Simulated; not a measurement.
# Charge state −2 of V_B-V_O in GaBO3 (R-3c)

Aim: the structure, spin and electronic states of V_B-V_O in GaBO3 (R-3c) with charge −2. The model is a cell of 80 host atoms with 1 B and 1 O taken out.

Method: plane-wave PAW DFT, PBEsol; relaxation and single points of a defect supercell at fixed charge in a uniform background.

## (1) Set-up

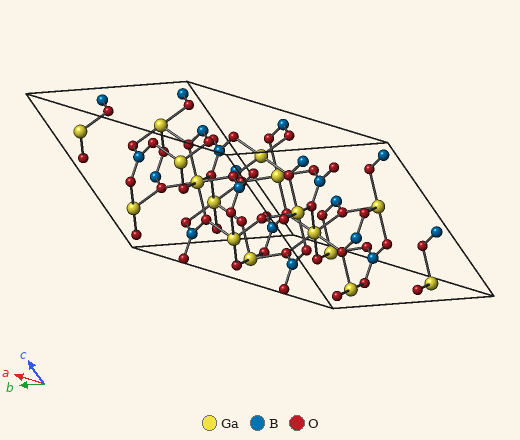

The starting structure, seen from a free direction (gallium yellow, boron blue, oxygen red). Some periodic images of atoms are drawn too.

The cell holds 78 atoms: 16 Ga, 15 B and 47 O. Cell: a = 10.832 Å, b = 10.832 Å, c = 10.832 Å, α = 50.1°, β = 50.1°, γ = 50.1°. It derives from GaBO3 (space group R-3c). Nearest the centre at fractional (0.625, 0.550, 0.200): O25 at 1.83 Å, O75 at 1.83 Å, Ga41 at 2.39 Å, Ga70 at 2.39 Å, O28 at 2.72 Å, O66 at 2.72 Å, O48 at 2.77 Å, O68 at 2.77 Å. The cell carries charge −2.

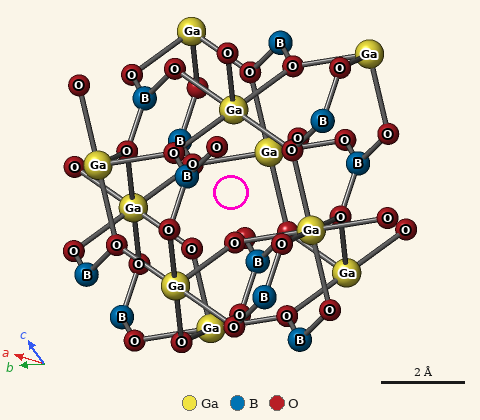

The atoms within 5 Å of the centre. A ring marks the centre wherever it is empty.

Coordinates:

```xyz
78
Lattice="4.5849 2.6471 9.4498 -4.5849 2.6471 9.4498 0.0000 -5.2942 9.4498" Properties=species:S:1:pos:R:3 pbc="T T T"
Ga    0.0000    0.0000    7.0874
Ga    0.0000    0.0000    0.0000
B     0.0000    0.0000    3.5437
B     0.0000    0.0000   10.6311
O     0.9120    1.3235    8.2686
O    -1.6022    0.1281    8.2686
O     0.6902   -1.4516    8.2686
O     1.6022   -0.1281    5.9062
O    -0.6902    1.4516    5.9062
O    -0.9120   -1.3235    5.9062
Ga    0.0000   -2.6471   11.8123
Ga    0.0000   -2.6471    4.7249
B     0.0000   -2.6471    8.2686
B     0.0000   -2.6471   15.3560
O     0.9120   -1.3235   12.9935
O    -1.6022   -2.5190   12.9935
O     0.6902   -4.0987   12.9935
O     1.6022   -2.7752   10.6311
O    -0.6902   -1.1955   10.6311
O    -0.9120   -3.9706   10.6311
Ga   -2.2925    1.3235   11.8123
Ga   -2.2925    1.3235    4.7249
B    -2.2925    1.3235    8.2686
B    -2.2925    1.3235   15.3560
O    -1.3804    2.6471   12.9935
O    -3.8947    1.4516   12.9935
O    -1.6022   -0.1281   12.9935
O    -0.6902    1.1955   10.6311
O    -2.9827    2.7752   10.6311
O    -3.2045    0.0000   10.6311
Ga   -2.2925   -1.3235   16.5372
Ga   -2.2925   -1.3235    9.4498
B    -2.2925   -1.3235   12.9935
B    -2.2925   -1.3235   20.0809
O    -1.3804    0.0000   17.7185
O    -3.8947   -1.1955   17.7185
O    -1.6022   -2.7752   17.7185
O    -0.6902   -1.4516   15.3560
O    -2.9827    0.1281   15.3560
O    -3.2045   -2.6471   15.3560
Ga    2.2925    1.3235   11.8123
Ga    2.2925    1.3235    4.7249
B     2.2925    1.3235    8.2686
B     2.2925    1.3235   15.3560
O     3.2045    2.6471   12.9935
O     2.9827   -0.1281   12.9935
O     3.8947    1.1955   10.6311
O     1.6022    2.7752   10.6311
O     1.3804    0.0000   10.6311
Ga    2.2925   -1.3235   16.5372
Ga    2.2925   -1.3235    9.4498
B     2.2925   -1.3235   12.9935
B     2.2925   -1.3235   20.0809
O     3.2045    0.0000   17.7185
O     0.6902   -1.1955   17.7185
O     2.9827   -2.7752   17.7185
O     3.8947   -1.4516   15.3560
O     1.6022    0.1281   15.3560
O     1.3804   -2.6471   15.3560
Ga    0.0000    2.6471   16.5372
Ga    0.0000    2.6471    9.4498
B     0.0000    2.6471   20.0809
O     0.9120    3.9706   17.7185
O    -1.6022    2.7752   17.7185
O     0.6902    1.1955   17.7185
O     1.6022    2.5190   15.3560
O    -0.6902    4.0987   15.3560
O    -0.9120    1.3235   15.3560
Ga    0.0000    0.0000   21.2622
Ga    0.0000    0.0000   14.1748
B     0.0000    0.0000   17.7185
B     0.0000    0.0000   24.8058
O     0.9120    1.3235   22.4434
O    -1.6022    0.1281   22.4434
O     0.6902   -1.4516   22.4434
O     1.6022   -0.1281   20.0809
O    -0.6902    1.4516   20.0809
O    -0.9120   -1.3235   20.0809
```

The host's dielectric constants go in as inputs: (3.90, 3.90, 3.48) for the electrons alone, (10.39, 10.39, 11.08) with the ions, computed on the host (DFPT, PBEsol).

The cell's shortest repeat is 9.2 Å.

The total moment is held at 1 μB.

## (2) Relaxing the atoms, PBEsol

Each atom starts 0.05 Å or so off its site in a random direction: a symmetric start keeps its symmetry, and would miss off-centre moves and Jahn–Teller distortions. Forces are taken at one point at (¼, ¼, ¼). The cell holds 2 electrons more than the neutral one, with a uniform background that keeps it neutral on the whole. The electron count is odd, so at least one spin is unpaired; this run locks the moment at 1 μB.

File qm2_M1.relax/input.yaml:

```yaml
crystal:
  lattice:
    - [2.29245231, 1.32354796, 4.72492267]
    - [-2.29245231, 1.32354796, 4.72492267]
    - [0.0, -2.64709591, 4.72492267]
  atoms:
    - { symbol: Ga, position: [0.5, 0.5, 0.5] }
    - { symbol: Ga, position: [0.0, 0.0, 0.0] }
    - { symbol: B, position: [0.25, 0.25, 0.25] }
    - { symbol: B, position: [0.75, 0.75, 0.75] }
    - { symbol: O, position: [0.94892307, 0.55107693, 0.25] }
    - { symbol: O, position: [0.25, 0.94892307, 0.55107693] }
    - { symbol: O, position: [0.55107693, 0.25, 0.94892307] }
    - { symbol: O, position: [0.75, 0.05107693, 0.44892307] }
    - { symbol: O, position: [0.44892307, 0.75, 0.05107693] }
    - { symbol: O, position: [0.05107693, 0.44892307, 0.75] }
  supercell: [2, 2, 2]
  defects: [{ vacancy: 62 }, { vacancy: 45 }]
total_charge: -2
basis:
  ecutwfc: 420
  xc_grid: 2
hamiltonian:
  xc: pbesol
kpoints:
  mp_grid: { grid: [1, 1, 1], shift: [0.25, 0.25, 0.25] }
magnetization:
  spin_polarized: true
  initial_magnetization: 1
  spin_locking: { lock_magnetization: hard }
scf:
  occupations: { method: fixed }
  max_iter: 60
output:
  forces: true
  charged_corrections:
    epsilon: [3.9, 3.9, 3.48]
    static_epsilon: [10.39, 10.39, 11.08]
    defect_position: [0.625, 0.549731, 0.200269]
relax:
  f_tol: 0.02
  max_steps: 80
  random_displacement: { amplitude: 0.05, seed: 6866 }
checkpoint:
  write: "../qm2_M1.relax.run"
  compress: false
  write_wavefunctions: true
  write_every: 100000
```

Started as:

```bash
> dft run input.yaml --threads 4 --pin off --max-ram 14131MiB --backend cpu --events-out ev --progress --plain --runs-dir out
```

Numbers of over 12 decimals in the logs are rounded to 6 here.

What it wrote:

```text
[... repeated set-up lines and file paths are left out, and long positions are rounded to six places ...]
Engine: dft, aarch64-unknown-linux-gnu
Pseudopotentials: kind: paw
Pseudopotential: Ga, paw, valence charge 13, recommended cutoff 420 eV (normal), Ga.paw
Pseudopotential: B, paw, valence charge 3, recommended cutoff 420 eV (normal), B.paw
Pseudopotential: O, paw, valence charge 6, recommended cutoff 420 eV (normal), O.paw
Functional definition: PBEsol
  exchange = pbesol_x
  correlation = pbesol_c
Crystal: 78 atoms, lattice volume = 688.139 Å³
Basis set: ecut = 420 eV, 13447 PW (Γ), exchange–correlation on 150×150×150 points (8 copies of the dense FFT grid, shifted against one another)
Bands: 347, of which v1, the nominal top of the filled ones, is band 269 counted from 1 (268 counted from 0)
Symmetry: 1 space group operations
k-points: 1
Non-local potential: Ga, projectors of the file, l = 0: 2, l = 1: 2, l = 2: 3, l = 3: 1
Non-local potential: B, projectors of the file, l = 0: 2, l = 1: 2, l = 2: 1
Non-local potential: O, projectors of the file, l = 0: 2, l = 1: 2, l = 2: 1
PAW form: soft (Blöchl's): semilocal exchange-correlation on the pseudo side does not see the compensation charge
PAW frozen core: Ga, regenerated for the run's functional, and the local potential with it (the file was generated under x = pbe(κ = 0.804, μ = 0.219515), c = pbe(β = 0.066725))
PAW frozen core: B, regenerated for the run's functional, and the local potential with it (the file was generated under x = pbe(κ = 0.804, μ = 0.219515), c = pbe(β = 0.066725))
PAW frozen core: O, regenerated for the run's functional, and the local potential with it (the file was generated under x = pbe(κ = 0.804, μ = 0.219515), c = pbe(β = 0.066725))
PAW one-centre angular grid: Ga, 590 points (default); XC on 64 Gauss nodes
PAW one-centre angular grid: B, 110 points (default); XC on 64 Gauss nodes
PAW one-centre angular grid: O, 110 points (default); XC on 64 Gauss nodes
Initial density: superposition of atomic densities (chi_scale 0.1, normalization cell, long waves kept (reshape's long-wave potential 0.14 eV rms))
Starting moments: Σ|m| = 1 μB on 78 of 78 sites
Initial wavefunctions: pseudopotential atomic-orbital guess
Functional: x = pbesol(κ = 0.804, μ = 0.123457), c = pbesol(β = 0.046)
SCF iter   1: F=—  HF=-88580.959707 eV  |F-HF|=—  |Δ(HF+E_count)|=         —  Δρ=5.89e-2 (↑5.67e-2 ↓5.89e-2)  dr2=5.36e1  dr2_m=6.51e-2  M=1.000 μB ∫|m|=1.051 μB  β_m=0.30  ethr=3.10e-3  ⟨swp⟩=5.0  Hψ=1948  notcnv=0  defer=152
preconditioner: auto → Resta (q_TF=auto, 2.618 Å⁻¹)  ε∞=3.9  [insulator: Δε(μ)=1.302 eV  Ē_g=19.166 eV  n_scr=210 (ndim 8)  ℏωp=32.8 eV  f_vac=0.004  ε∞_Penn≈3.9]
spin=Collinear: Resta preconditioning applied to the charge; magnetization (m = ρ↑ − ρ↓) channel mixes plain (no charge-response kernel on spin).
SCF iter   2: F=—  HF=-88570.003401 eV  |F-HF|=—  |Δ(HF+E_count)|=    1.10e1  Δρ=3.82e-2 (↑3.67e-2 ↓3.82e-2)  dr2=2.14e1  dr2_m=3.37e-2  M=1.000 μB ∫|m|=1.056 μB  β_m=0.53  ethr=3.10e-3  ⟨swp⟩=2.0  Hψ=1173  notcnv=0  defer=148
SCF iter   3: F=—  HF=-88562.910402 eV  |F-HF|=—  |Δ(HF+E_count)|=    7.09e0  Δρ=9.23e-3 (↑8.93e-3 ↓9.23e-3)  dr2=1.59e0  dr2_m=2.21e-3  M=1.000 μB ∫|m|=1.087 μB  β_m=0.60  ethr=3.10e-3  ⟨swp⟩=3.0  Hψ=1264  notcnv=0  defer=146
SCF iter   4: F=—  HF=-88562.540913 eV  |F-HF|=—  |Δ(HF+E_count)|=   3.69e-1  Δρ=3.64e-3 (↑2.83e-3 ↓3.64e-3)  dr2=2.65e-1  dr2_m=3.04e-3  M=1.000 μB ∫|m|=1.100 μB  β_m=0.65  ethr=2.97e-4  ⟨swp⟩=2.5  Hψ=1166  notcnv=0  defer=153
SCF iter   5: F=—  HF=-88562.573317 eV  |F-HF|=—  |Δ(HF+E_count)|=   3.24e-2  Δρ=2.57e-3 (↑2.19e-3 ↓2.57e-3)  dr2=1.65e-1  dr2_m=5.99e-4  M=1.000 μB ∫|m|=1.106 μB  β_m=0.64  ethr=4.94e-5  ⟨swp⟩=3.0  Hψ=1012  notcnv=0  defer=153
SCF iter   6: F=—  HF=-88562.565288 eV  |F-HF|=—  |Δ(HF+E_count)|=   8.03e-3  Δρ=6.86e-4 (↑5.80e-4 ↓6.86e-4)  dr2=9.70e-3  dr2_m=2.01e-4  M=1.000 μB ∫|m|=1.107 μB  β_m=0.58  ethr=3.08e-5  ⟨swp⟩=2.0  Hψ=1139  notcnv=0  defer=153
SCF iter   7: F=—  HF=-88562.564608 eV  |F-HF|=—  |Δ(HF+E_count)|=   6.80e-4  Δρ=3.22e-4 (↑1.90e-4 ↓3.22e-4)  dr2=1.70e-3  dr2_m=1.00e-4  M=1.000 μB ∫|m|=1.108 μB  β_m=0.70  ethr=1.81e-6  ⟨swp⟩=3.0  Hψ=1006  notcnv=0  defer=153
SCF iter   8: F=—  HF=-88562.564882 eV  |F-HF|=—  |Δ(HF+E_count)|=   2.74e-4  Δρ=1.59e-4 (↑1.58e-4 ↓1.59e-4)  dr2=6.24e-4  dr2_m=3.81e-6  M=1.000 μB ∫|m|=1.108 μB  β_m=0.59  ethr=3.17e-7  ⟨swp⟩=3.0  Hψ=1003  notcnv=0  defer=153
SCF iter   9: F=—  HF=-88562.564805 eV  |F-HF|=—  |Δ(HF+E_count)|=   7.74e-5  Δρ=4.04e-5 (↑4.04e-5 ↓3.71e-5)  dr2=2.81e-5  dr2_m=4.73e-7  M=1.000 μB ∫|m|=1.109 μB  β_m=0.73  ethr=1.16e-7  ⟨swp⟩=3.0  Hψ=1002  notcnv=0  defer=153
SCF iter  10: F=—  HF=-88562.564816 eV  |F-HF|=—  |Δ(HF+E_count)|=   1.16e-5  Δρ=1.40e-5 (↑1.40e-5 ↓1.27e-5)  dr2=3.46e-6  dr2_m=1.62e-7  M=1.000 μB ∫|m|=1.109 μB  β_m=0.86  ethr=1.86e-9  ⟨swp⟩=4.0  Hψ=1744  notcnv=0
SCF iter  11: F=-88562.564819 eV  HF=-88562.564819 eV  |F-HF|=5.32e-7  |Δ(HF+E_count)|=   2.62e-6  Δρ=5.79e-6 (↑5.67e-6 ↓5.79e-6)  dr2=5.95e-7  dr2_m=5.72e-9  M=1.000 μB ∫|m|=1.109 μB  ethr=6.45e-10  ⟨swp⟩=3.0  Hψ=1685  notcnv=0
SCF 1 converged in 11 iterations: F = -88562.564819 eV  dr2 = 5.95e-7
  greatest PAW one-centre occupation: 0.998 electrons in one spin orbital (limit 2), on the Ga atom at site 59 (counted from 0), in its partial waves of l = 2
relax step   1: F+E_penalty+E_count = -88562.56481852 eV  Δ(F+E_penalty+E_count) = +0.000e0 eV  max|allowed force component| = 4.676e0 eV/Å  Δτ_max = 0.0000 Å  (11 SCF iters, dr2 threshold 1.00e-5 eV, accepted)
[... the SCF cycles and remarks between the steps are left out from here to the last step ...]
relax step   2: F+E_penalty+E_count = -88565.26389663 eV  Δ(F+E_penalty+E_count) = -2.699e0 eV  max|allowed force component| = 2.325e0 eV/Å  Δτ_max = 0.0994 Å  (7 SCF iters, dr2 threshold 1.00e-4 eV, accepted)
relax step   3: F+E_penalty+E_count = -88566.38601869 eV  Δ(F+E_penalty+E_count) = -1.122e0 eV  max|allowed force component| = 4.302e-1 eV/Å  Δτ_max = 0.1334 Å  (7 SCF iters, dr2 threshold 1.00e-4 eV, accepted)
relax step   4: F+E_penalty+E_count = -88566.45565564 eV  Δ(F+E_penalty+E_count) = -6.964e-2 eV  max|allowed force component| = 1.577e-1 eV/Å  Δτ_max = 0.0663 Å  (6 SCF iters, dr2 threshold 1.16e-5 eV, accepted)
relax step   5: F+E_penalty+E_count = -88566.47367149 eV  Δ(F+E_penalty+E_count) = -1.802e-2 eV  max|allowed force component| = 2.920e-2 eV/Å  Δτ_max = 0.0403 Å  (6 SCF iters, dr2 threshold 1.55e-6 eV, accepted)
SCF iter   1: F=—  HF=-88566.473914 eV  |F-HF|=—  |Δ(HF+E_count)|=         —  Δρ=4.23e-4 (↑3.88e-4 ↓4.23e-4)  dr2=1.63e-3  dr2_m=1.31e-5  M=1.000 μB ∫|m|=1.101 μB  β_m=0.30  ethr=2.20e-6  ⟨swp⟩=5.0  Hψ=1417  notcnv=0  defer=153
SCF iter   2: F=—  HF=-88566.473622 eV  |F-HF|=—  |Δ(HF+E_count)|=   2.92e-4  Δρ=2.92e-4 (↑2.68e-4 ↓2.92e-4)  dr2=7.85e-4  dr2_m=6.43e-6  M=1.000 μB ∫|m|=1.101 μB  β_m=0.62  ethr=3.03e-7  ⟨swp⟩=1.0  Hψ=718  notcnv=0  defer=149
SCF iter   3: F=—  HF=-88566.473430 eV  |F-HF|=—  |Δ(HF+E_count)|=   1.91e-4  Δρ=2.99e-5 (↑2.99e-5 ↓2.94e-5)  dr2=1.74e-5  dr2_m=2.82e-8  M=1.000 μB ∫|m|=1.101 μB  β_m=0.68  ethr=1.46e-7  ⟨swp⟩=2.0  Hψ=998  notcnv=0  defer=149
SCF iter   4: F=—  HF=-88566.474519 eV  |F-HF|=—  |Δ(HF+E_count)|=   1.09e-3  Δρ=1.39e-5 (↑1.39e-5 ↓1.37e-5)  dr2=4.26e-6  dr2_m=4.34e-9  M=1.000 μB ∫|m|=1.101 μB  β_m=0.79  ethr=3.24e-9  ⟨swp⟩=2.0  Hψ=1044  notcnv=0  defer=146
SCF iter   5: F=—  HF=-88566.474519 eV  |F-HF|=—  |Δ(HF+E_count)|=   5.40e-8  Δρ=4.61e-6 (↑4.60e-6 ↓4.61e-6)  dr2=4.50e-7  dr2_m=1.97e-10  M=1.000 μB ∫|m|=1.101 μB  β_m=0.75  ethr=7.94e-10  ⟨swp⟩=2.0  Hψ=1004  notcnv=0  defer=146
SCF iter   6: F=-88566.474519 eV  HF=-88566.474519 eV  |F-HF|=2.91e-8  |Δ(HF+E_count)|=   7.62e-8  Δρ=1.98e-6 (↑1.97e-6 ↓1.98e-6)  dr2=7.21e-8  dr2_m=6.10e-11  M=1.000 μB ∫|m|=1.101 μB  ethr=1.86e-11  ⟨swp⟩=4.0  Hψ=1863  notcnv=0
SCF 6 converged in 6 iterations: F = -88566.474519 eV  dr2 = 7.21e-8
relax step   6: F+E_penalty+E_count = -88566.47451934 eV  Δ(F+E_penalty+E_count) = -8.478e-4 eV  max|allowed force component| = 9.141e-3 eV/Å  Δτ_max = 0.0098 Å  (6 SCF iters, accepted)
NSCF: frozen V_eff on 1 k-points
the band table was solved once a step of the walk had ended and its energy, with any forces and stress, was formed, with the checks that follow a solve (2927 applications of the Hamiltonian). They found nothing against the state; [...]
SCF converged after 6 iterations
Stability checked in part: among states of this total moment the steps that led to this state did not find it unstable. No probe was made; neither looks for a lower state of another moment (fixed_total_moment; see scf.lower_state_search)
Magnetization: 1.0000 μB (269.0000 up, 268.0000 down)
Absolute magnetization: 1.0602 μB (∫|ρ↑−ρ↓|, with the PAW one-centre terms)
Spin contamination: 0.0019 ħ² per cell (⟨S²⟩ above its minimum at these occupations)
Per-site moments (μB) at R_I (Å): [(0.000576344, 0.803662), (0.000361589, 0.806317), (0.00172307, 0.566039), [... 75 left out ...]
Free energy (F): -88566.474519 eV
Harris-Foulkes:  -88566.474519 eV  (|F-HF|=2.91e-8)
Internal energy: -88566.474519 eV  (E = F + TS)
E sigma→0 (E₀):  -88566.474519 eV
Fermi energy:    10.181119 (↑ 10.181119, ↓ 9.110157) eV
--- Per-component energies (eV) ---
  E_band       = -690.627757
  E_kinetic    = 10914.792000
  E_local      = -44847.875257  (includes V_loc(G=0)·N_el)
  E_nonlocal   = 9429.602659
  E_hartree    = 19159.301339
  E_xc         = -4979.575303
  E_vxc        = -5876.884585  (∫ρ·V_xc dr)
  E_paw        = -39689.516136  (= ΣΔE_a)
  E_vpaw       = -8628.984612  (= ΣTr[D̂ρ^β])
  E_aug_tail   = 0.116060  (compensation charges beyond the density's cutoff)
  E_ewald      = -38569.006722
  E_core_change = 15.686841  (= ΣΔE_core)
  E_smearing   = -0.000000  (= −TS)
  E_closure    = 0.000000  (closes the sum)
  E_deformation_potential = -33.473967  (in the stress; not in F)
  Σ components = -88566.474519   (vs F -88566.474519, Δ=0.00e0)
--- Forces (eV/Å), atoms counted from 1 ---
  atom   1  Ga     0.00048545     0.00057505     0.00002339
  atom   2  Ga    -0.00090138    -0.00196247    -0.00307414
  [... 22 atoms left out ...]
  atom  25  O     -0.00069970     0.00914015     0.00234118
  [... 1 atom left out ...]
  atom  27  O     -0.00211686     0.00039789    -0.00105317
  atom  28  O      0.00039462    -0.00053538    -0.00231618
  [... 12 atoms left out ...]
  atom  41  Ga     0.00421437     0.00123794    -0.00642918
  [... 3 atoms left out ...]
  atom  45  O     -0.00035670     0.00069791    -0.00121843
  [... 2 atoms left out ...]
  atom  48  O     -0.00005936     0.00013534     0.00141609
  [... 17 atoms left out ...]
  atom  66  O      0.00058277     0.00001930     0.00260830
  [... 1 atom left out ...]
  atom  68  O     -0.00126494     0.00022815    -0.00021043
  [... 1 atom left out ...]
  atom  70  Ga    -0.00293925    -0.00193662     0.00562201
  [... 4 atoms left out ...]
  atom  75  O     -0.00835725     0.00483513    -0.00343129
  [... 3 atoms left out ...]
  max |Σ_I F_I| component: 5.30e-5 eV/Å
--- Charged-cell corrections in eV (Makov–Payne, q = -2.000 e, ε = [10.390, 10.390, 11.080]) ---
  F (periodic)     = -88566.474519  (uncorrected; the corrections below are reported, never added to it)
  E_corr1          = +0.881363  (monopole, q²α_M/2ε̄L, of the cell on which ε is isotropic)
  F Makov-Payne    = -88565.593156  (F + E_corr1; no measured alignment; for a localised charge, not one spread in a band: unchecked)
  no potential alignment in this run, which stands beside a crystal: run the host's input off dft write-host-input, and read the two finished runs by dft place-levels (neither reads a slab, a wire or a sheet, whose cell leaves a vacuum)
--- Band table (eV) ---
  k-point 0 ↑: bands = ["-12.6640", "-12.2781", "-11.8342", "-11.8198", [... 339 left out ...] "20.1119", "20.2233", "20.3152", "20.3761"]
  k-point 0 ↓: bands = ["-12.6567", "-12.2653", "-11.8279", "-11.8123", [... 339 left out ...] "20.1318", "20.2520", "20.3691", "20.3928"]
--- Relaxed structure (6 steps of the walk, 6 accepted, 0 SCFs on fresh bases) ---
  F+E_penalty+E_count = -88566.47451934 eV   max|allowed force component| = 9.141e-3 eV/Å
  atoms:
    - { symbol: Ga, position: [0.248824, 0.250704, 0.248370] }
    - { symbol: Ga, position: [-0.001280, -5.8945602671382226e-5, 0.001415] }
    [... 22 atoms left out ...]
    - { symbol: O, position: [0.458937, 0.784256, 0.136275] }
    [... 1 atom left out ...]
    - { symbol: O, position: [0.278838, 0.622822, 0.471571] }
    - { symbol: O, position: [0.378123, 0.522880, 0.225457] }
    [... 12 atoms left out ...]
    - { symbol: Ga, position: [0.749702, 0.252706, 0.245854] }
    [... 3 atoms left out ...]
    - { symbol: O, position: [0.969425, 0.278854, 0.127572] }
    [... 2 atoms left out ...]
    - { symbol: O, position: [0.723113, 0.371217, 0.023545] }
    [... 17 atoms left out ...]
    - { symbol: O, position: [0.870049, 0.524973, 0.227530] }
    [... 1 atom left out ...]
    - { symbol: O, position: [0.525070, 0.726825, 0.379196] }
    [... 1 atom left out ...]
    - { symbol: Ga, position: [0.498425, 0.504548, 0.497878] }
    [... 4 atoms left out ...]
    - { symbol: O, position: [0.789286, 0.614119, 0.966119] }
    [... 3 atoms left out ...]
```

Run time: 2.8 min. Hardware: 4 threads of Arm Neoverse V1, shared host; peak memory 3 GiB.

[end of part 1 of 2]

[Logs are printed without paths, hosts, clocks, repeated set-up lines and the standing remarks that a program may print on its own settings, such as how far it seeks lower states.]

[Hosts, paths, dates, database ids (printed as entryN), source tags and the programs' standing remarks are cut or masked in the printed files.]

[A defect's name tells the site on which it was built; relaxed atoms can leave that site.]

[For some hosts the program warned that the k-mesh of the response run may be too coarse for force constants and the static dielectric constant; such warnings are not shown here.]
